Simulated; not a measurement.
# Structure of Y₂S₃O₁₂

Y₂S₃O₁₂, trigonal, space group R3̄c (No. 167), with a = 9.190 Å and c = 23.804 Å. This is the relaxed structure, by PBEsol.

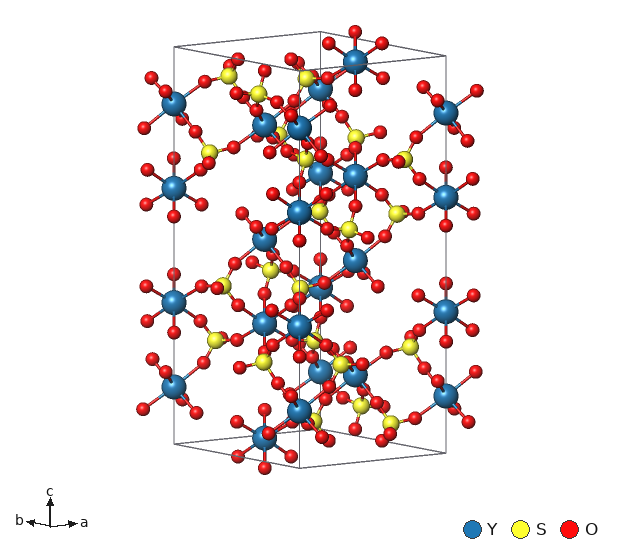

Thin lines mark the conventional cell. Atoms beyond the cell are drawn where they complete the neighbours of those inside.

## Questions

1. By how many O atoms is Y surrounded, and in which shape?
2. How many O atoms surround each S, and how are they arranged?
3. And seen from O: to which atoms is it bound?

## Answers

1. Six O, at the corners of an octahedron, 2.21–2.23 Å away.
2. Four O, at the corners of a tetrahedron, 1.48 Å away.
3. To one S and one Y.

Whether Y₂S₃O₁₂ takes this structure at room conditions isn't tested here.

The run (cell relaxation, PBEsol, Y2S3O12, 34 atoms, k-mesh 4×4×4, cutoff 420 eV) took 3.3 min on 4 threads of Intel Xeon Platinum 8488C (Sapphire Rapids), shared host.
